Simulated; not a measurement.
# PdTe: zone-centre modes as displacements

PdTe (space group P6₃/mmc, No. 194). Drawn are three of the zone-centre modes. The arrows give direction and relative size of each atom's displacement. Modes computed with PBEsol by linear response (a plane-wave cutoff of 420 eV and 15 × 15 × 10 k-points), at the computed lattice constants.

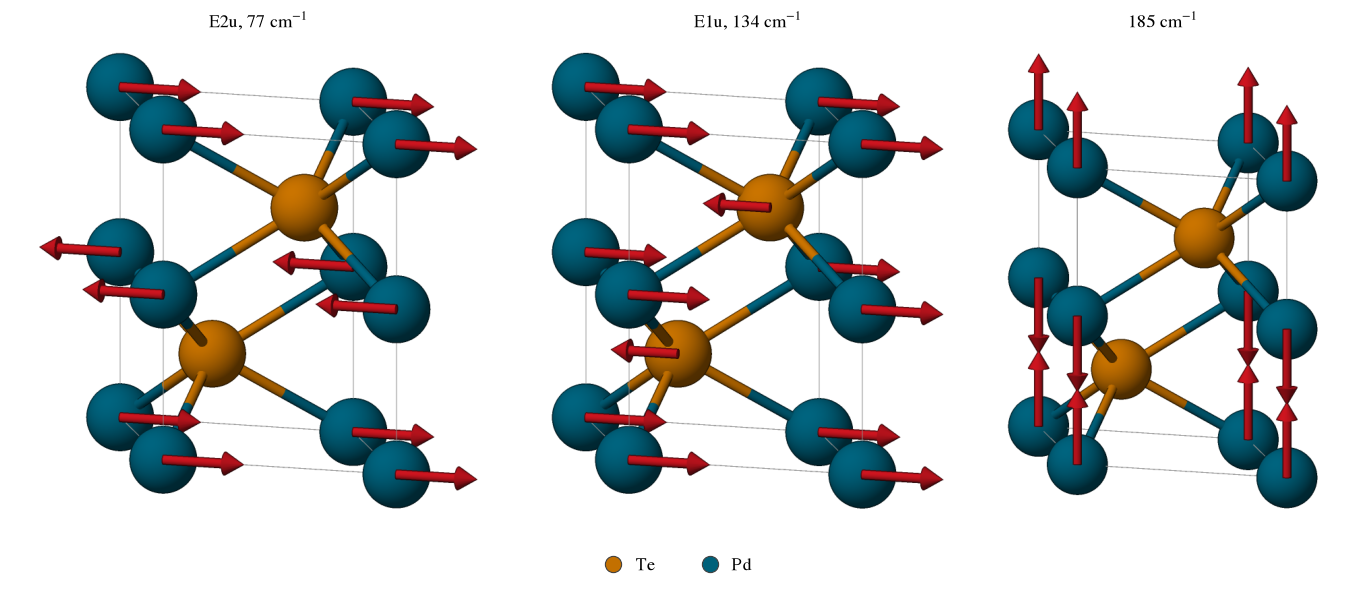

- The E2u mode at 77 cm⁻¹ is twofold, so the motion can also point elsewhere; in it the Te atoms stay at rest and the Pd atoms move.
- The E1u mode at 134 cm⁻¹ is twofold, so the motion can also point elsewhere; in it Pd has 55 % of the kinetic energy.
- The mode at 185 cm⁻¹: only Pd atoms move.

Away from the zone centre this structure has imaginary frequencies with PBEsol, so it isn't stable at this level.

Run time: 5.1 min on 4 threads of Arm Neoverse V1, shared host (DFPT phonons, PBEsol, TePd, 4 atoms, k-mesh 15×15×10, cutoff 420 eV).
